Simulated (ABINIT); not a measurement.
## A GW chain in ABINIT: AlAs (F-43m)

Aim: the G0W0 gap of AlAs (F-43m) on PBE with spin-orbit coupling, step by step.

Program: ABINIT 10.8.3. Level of theory: PBE and many-body steps on it, plane waves. Results are calculated unless marked as measured.

**The experiments to reproduce.**

- Gap 3.018 eV: lowest direct gap at Gamma; earlier measurement quoted from literature, technique not stated; 300 K; bulk crystal (pure AlAs, literature value used as model input) (quoted in “Simultaneous Measurement of Mid-Infrared Refractive Indices in Thin-Film Heterostructures: Methodology and Results for GaAs/AlGaAs”, 2023, arxiv:2301.08293).

## Step 1: Set-up

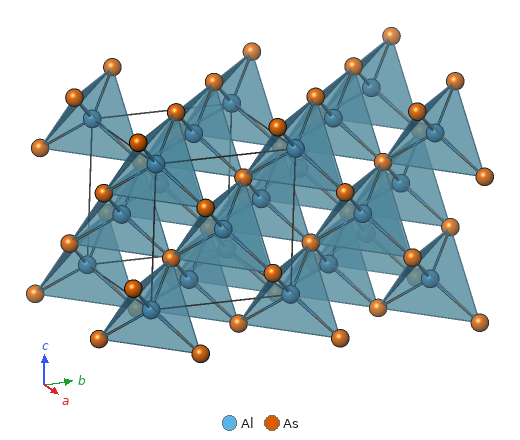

The cell as given, slightly off an axis (aluminium blue, arsenic orange). 1×2×1 cells are drawn. This picture shows the conventional cell, with its axes. Some periodic images of atoms are drawn too.

Structure file:

```cif
data_structure
_symmetry_space_group_name_H-M 'F-43m'
_symmetry_Int_Tables_number 216
_cell_length_a 5.6608
_cell_length_b 5.6608
_cell_length_c 5.6608
_cell_angle_alpha 90.000
_cell_angle_beta 90.000
_cell_angle_gamma 90.000
_cell_volume 181.40
loop_
_atom_site_label
_atom_site_type_symbol
_atom_site_symmetry_multiplicity
_atom_site_Wyckoff_symbol
_atom_site_fract_x
_atom_site_fract_y
_atom_site_fract_z
_atom_site_occupancy
Al1 Al 4 a 0.00000 0.00000 0.00000 1
As1 As 4 d 0.25000 0.25000 0.75000 1
```

The cell and positions come from the Crystallography Open Database and are kept as given unless a step says otherwise.

## Step 2: Ground state

This step: ABINIT 10.8.3; DFT, PBE with spin-orbit coupling, plane waves, norm-conserving pseudopotentials.

The ground-state density comes first.

run.abi

```
acell 3*1.0 Angstrom
rprim 
  0.000000000000 2.830400000000 2.830400000000
  2.830400000000 0.000000000000 2.830400000000
  2.830400000000 2.830400000000 -0.000000000000
ntypat 2
znucl 13 33
natom 2
typat 1 2
xred 
  0.000000000000 0.000000000000 0.000000000000
  0.250000000000 0.250000000000 0.250000000000
pp_dirpath "pseudos"
pseudos "Al.upf, As.upf"
ecut 38
nspinor 2
ngkpt 6 6 6
nshiftk 1
shiftk 0 0 0
kptopt 1
chksymbreak 0
nband 28
occopt 1
tolvrs 1e-10
nstep 60
prtwf 0
optforces 0
optstress 0
indata_prefix "in"
outdata_prefix "out"
tmpdata_prefix "tmp"
```

Run with:

```console
$ OMP_NUM_THREADS=1 mpirun -n 4 abinit run.abi > log
```

Numbers of over 12 decimals in the logs are rounded to 6 here.

Log:

```text
.Version 10.8.3 of ABINIT. v10.8.2 released Aug 2026.

 Symmetries : space group F-4 3 m (#216); Bravais cF (face-center cubic)
================================================================================
 Values of the parameters that define the memory need of the present run
     intxc =       0    ionmov =       0      iscf =       7    lmnmax =      15
     lnmax =      15     mgfft =      45  mpssoang =       5    mqgrid =    3001
     natom =       2  nloc_mem =       1    nspden =       1   nspinor =       2
    nsppol =       1      nsym =      24    n1xccc =    2501    ntypat =       2
    occopt =       1   xclevel =       2
-    mband =          28        mffmem =           1         mkmem =           4
       mpw =        3479          nfft =       91125          nkpt =          16
================================================================================
  Rough estimation (10% accuracy) of disk space for files :
================================================================================

--------------------------------------------------------------------------------
------------- Echo of variables that govern the present computation ------------
--------------------------------------------------------------------------------
 -outvars: echo values of preprocessed input variables --------
            acell      1.8897261259E+00  1.8897261259E+00  1.8897261259E+00 Bohr

      chksymbreak           0
             ecut      3.80000000E+01 Hartree
-          fftalg         312

              ixc     -101130
              kpt      0.00000000E+00  0.00000000E+00  0.00000000E+00
                       1.66666667E-01  0.00000000E+00  0.00000000E+00
                       3.33333333E-01  0.00000000E+00  0.00000000E+00
                       5.00000000E-01  0.00000000E+00  0.00000000E+00
                       1.66666667E-01  1.66666667E-01  0.00000000E+00
                       3.33333333E-01  1.66666667E-01  0.00000000E+00
                       5.00000000E-01  1.66666667E-01  0.00000000E+00
                      -3.33333333E-01  1.66666667E-01  0.00000000E+00
                      -1.66666667E-01  1.66666667E-01  0.00000000E+00
   [... 5 further rows ...]
                      -3.33333333E-01  3.33333333E-01  1.66666667E-01
                      -3.33333333E-01  5.00000000E-01  1.66666667E-01
         kptrlatt        6    0    0      0    6    0      0    0    6
          kptrlen      4.53850618E+01
P           mkmem           4
            natom           2
            nband          28
            ngfft          45      45      45
             nkpt          16
          nspinor           2
            nstep          60
             nsym          24
           ntypat           2
              occ      1.000000  1.000000  1.000000  1.000000  1.000000  1.000000
                       1.000000  1.000000  1.000000  1.000000  1.000000  1.000000
                       1.000000  1.000000  1.000000  1.000000  1.000000  1.000000
                       0.000000  0.000000  0.000000  0.000000  0.000000  0.000000
                       0.000000  0.000000  0.000000  0.000000
        optforces           0
        optstress           0
            prtwf           0
            rprim      0.0000000000E+00  2.8304000000E+00  2.8304000000E+00
[...]
spgroup         216

           tolvrs      1.00000000E-10

             xred      0.0000000000E+00  0.0000000000E+00  0.0000000000E+00
[...]
znucl       13.00000   33.00000

================================================================================

 chkinp: Checking input parameters for consistency.

================================================================================
== DATASET  1 ==================================================================
-   mpi_nproc: 4, omp_nthreads: 1 (-1 if OMP is not activated)

--- !DatasetInfo
iteration_state: {dtset: 1, }
dimensions: {natom: 2, nkpt: 16, mband: 28, nsppol: 1, nspinor: 2, nspden: 1, mpw: 3479, }
cutoff_energies: {ecut:  38.0, pawecutdg:  -1.0, }
electrons: {nelect:   1.80000000E+01, charge:   0.00000000E+00, occopt:   1.00000000E+00, tsmear:   1.00000000E-02, }

 Real(R)+Recip(G) space primitive vectors, cartesian coordinates (Bohr,Bohr^-1):
 R(1)=  0.0000000  5.3486808  5.3486808  G(1)= -0.0934810  0.0934810  0.0934810
 R(2)=  5.3486808  0.0000000  5.3486808  G(2)=  0.0934810 -0.0934810  0.0934810
 R(3)=  5.3486808  5.3486808  0.0000000  G(3)=  0.0934810  0.0934810 -0.0934810
 Unit cell volume ucvol=  3.0603426E+02 bohr^3
 Angles (23,13,12)=  6.00000000E+01  6.00000000E+01  6.00000000E+01 degrees

 getcut: wavevector=  0.0000  0.0000  0.0000  ngfft=  45  45  45
         ecut(hartree)=     38.000   => boxcut(ratio)=   2.09621

--- Pseudopotential description ------------------------------------------------
- Al Generated using ONCVPSP code by D. R. Hamann
- 13.00000   3.00000  180423                  znucl, zion, pspdat
12 -101130 2 -1 1876                          pspcod,pspxc,lmax,lloc,mmax
     nproj     2     3     2     0
     spin-orbit psp
        nprojso     4     3     0
  pspatm : epsatm=    4.08388406
         --- l  ekb(1:nproj) -->
[...]
1    7.297014    0.832643    0.000200
[...]
spin-orbit 1    0.234230   -0.014006    0.008835   -0.000023
  spin-orbit 2    0.000885   -0.000331    0.000127
 pspatm: atomic psp has been read  and splines computed

- As Generated using ONCVPSP code by D. R. Hamann
- 33.00000  15.00000  180423                  znucl, zion, pspdat
12 -101130 2 -1 1358                          pspcod,pspxc,lmax,lloc,mmax
     nproj     2     4     2     0
     spin-orbit psp
        nprojso     4     3     0
  pspatm : epsatm=   28.91507663
         --- l  ekb(1:nproj) -->
[...]
1    5.654615    1.089084    0.008635    0.000076
             2  -10.033411   -4.077131
  spin-orbit 1    0.424743   -0.229476    0.054968   -0.003028
  spin-orbit 2    0.015684    0.012181   -0.000064
 pspatm: atomic psp has been read  and splines computed

   5.93981292E+02                                ecore*ucvol(ha*bohr**3)
--------------------------------------------------------------------------------

_setup2: Arith. and geom. avg. npw (full set) are    3419.949    3419.916

================================================================================

--- !BeginCycle
iteration_state: {dtset: 1, }
solver: {iscf: 7, nstep: 60, nline: 4, wfoptalg: 0, }
tolerances: {tolvrs: 1.00E-10, }

     iter   Etot(hartree)      deltaE(h)  residm     vres2
 ETOT  1  -107.29091668963    -1.073E+02 1.355E+00 2.531E+01
 ETOT  2  -108.37961784045    -1.089E+00 7.654E-02 1.094E+02
 ETOT  3  -108.38955471827    -9.937E-03 8.768E-03 3.298E+01
 ETOT  4  -108.39381849610    -4.264E-03 6.155E-03 5.724E-02
 ETOT  5  -108.39382270609    -4.210E-06 1.825E-03 1.241E-02
 ETOT  6  -108.39382401981    -1.314E-06 1.623E-03 2.273E-04
 ETOT  7  -108.39382403948    -1.967E-08 6.642E-04 1.329E-06
 ETOT  8  -108.39382403955    -7.634E-11 4.994E-04 8.717E-08
 ETOT  9  -108.39382403955     2.203E-12 2.905E-04 3.000E-08
 ETOT 10  -108.39382403956    -5.215E-12 2.698E-04 8.644E-11

 At SCF step   10       vres2   =  8.64E-11 < tolvrs=  1.00E-10 =>converged.

--- !ResultsGS
iteration_state: {dtset: 1, }
comment   : Summary of ground state results
lattice_vectors:
- [  0.0000000,   5.3486808,   5.3486808, ]
- [  5.3486808,   0.0000000,   5.3486808, ]
- [  5.3486808,   5.3486808,  -0.0000000, ]
lattice_lengths: [   7.56418,    7.56418,    7.56418, ]
lattice_angles: [ 60.000,  60.000,  60.000, ] # degrees, (23, 13, 12)
lattice_volume:   3.0603426E+02
convergence: {deltae: -5.215E-12, res2:  8.644E-11, residm:  2.698E-04, diffor:  0.000E+00, }
etotal    :  -1.08393824E+02
entropy   :   0.00000000E+00
fermie    :   1.34949964E-01
cartesian_stress_tensor: null
pressure_GPa: null
xred      :
- [  0.0000E+00,   0.0000E+00,   0.0000E+00, Al]
- [  2.5000E-01,   2.5000E-01,   2.5000E-01, As]
cartesian_forces: null
force_length_stats: {min: null, max: null, mean: null, }

 Integrated electronic density in atomic spheres:
 ------------------------------------------------
 Atom  Sphere_radius  Integrated_density
    1        2.00000          0.89570671
    2        2.00000         12.42827263
================================================================================

 ----iterations are completed or convergence reached----

 Mean square residual over all n,k,spin=   12.966E-07; max=  26.980E-05
 reduced coordinates (array xred) for    2 atoms
       0.000000000000      0.000000000000      0.000000000000
       0.250000000000      0.250000000000      0.250000000000
 rms dE/dt=  0.0000E+00; max dE/dt=  0.0000E+00; dE/dt below (all hartree)
    1       0.000000000000      0.000000000000      0.000000000000
    2       0.000000000000      0.000000000000      0.000000000000

 cartesian coordinates (angstrom) at end:
    1      0.000000     0.000000     0.000000
    2      1.415200     1.415200     1.415200
 length scales=  1.889726125908  1.889726125908  1.889726125908 bohr
              =  1.000000000000  1.000000000000  1.000000000000 angstroms
 prteigrs : about to open file out_EIG
 Fermi (or HOMO) energy (hartree) =   0.13495   Average Vxc (hartree)=  -0.34167
 Eigenvalues (hartree) for nkpt=  16  k points:
 kpt#   1, nband= 28, wtk=  0.00463, kpt=  0.0000  0.0000  0.0000 (reduced coord)
  -1.14998   -1.14998   -1.14998   -1.14998   -1.12343   -1.12343   -1.12317   -1.12317
  -1.12317   -1.12317   -0.30484   -0.30484    0.12396    0.12396    0.13495    0.13495
   0.13495    0.13495    0.20655    0.20655    0.28831    0.28831    0.28951    0.28951
   0.28951    0.28951    0.45824    0.46149
 prteigrs : prtvol=0 or 1, do not print more k-points.

--- !EnergyTerms
iteration_state     : {dtset: 1, }
comment             : Components of total free energy in Hartree
kinetic             :  7.69997162496811E+01
hartree             :  3.74517539306281E+01
xc                  : -2.48452448139663E+01
Ewald energy        : -5.35193629854688E+01
psp_core            :  1.94089804500882E+00
local_psp           : -9.45896830518087E+01
non_local_psp       : -5.18319014136307E+01
total_energy        : -1.08393824039556E+02
total_energy_eV     : -2.94954621261927E+03
band_energy         : -1.16603817497715E+01

== END DATASET(S) ==============================================================
================================================================================

 -outvars: echo values of variables after computation  --------
           etotal     -1.0839382404E+02
            nband          28
             nkpt          16
          spgroup         216
 [... the other variables as echoed above ...]

 Calculation completed.
```

It took 40 s on 4 MPI ranks of Arm Neoverse V2, shared host; peak memory 0.38 GiB.

Numbers from this step:

```
total energy               : -2949.5462 eV
gap                        : 1.337 eV
k of the valence top       : 0, 0, 0
k of the conduction bottom : 0.5, 0.5, 0
least direct gap           : 1.948 eV
```

The gap is indirect, with the least direct gap 0.61 eV higher.

(Part 1 of 3 ends here.)

[Paths, hosts, dates, memory and timing lines, banners, echoed tables and standing remarks are left out of the program output.]

[Logs are printed without paths, hosts, clocks, repeated set-up lines and the standing remarks that a program may print on its own settings, such as how far it seeks lower states.]

[Runs of the session that timed out or met a known fault of the program may be left out.]

[Hosts, paths, dates, database ids (printed as entryN), source tags and the programs' standing remarks are cut or masked in the printed files.]

[G0W0 gaps are taken among the corrected bands and points alone; a level outside them can change the order at an edge.]

[Where the unnamed code stands beside ABINIT at settings called matched, ABINIT's density can come from a denser mesh and the files from another edition; pairs whose starting gaps differed by over 0.03 eV were left out, so agreement reads better than it is.]
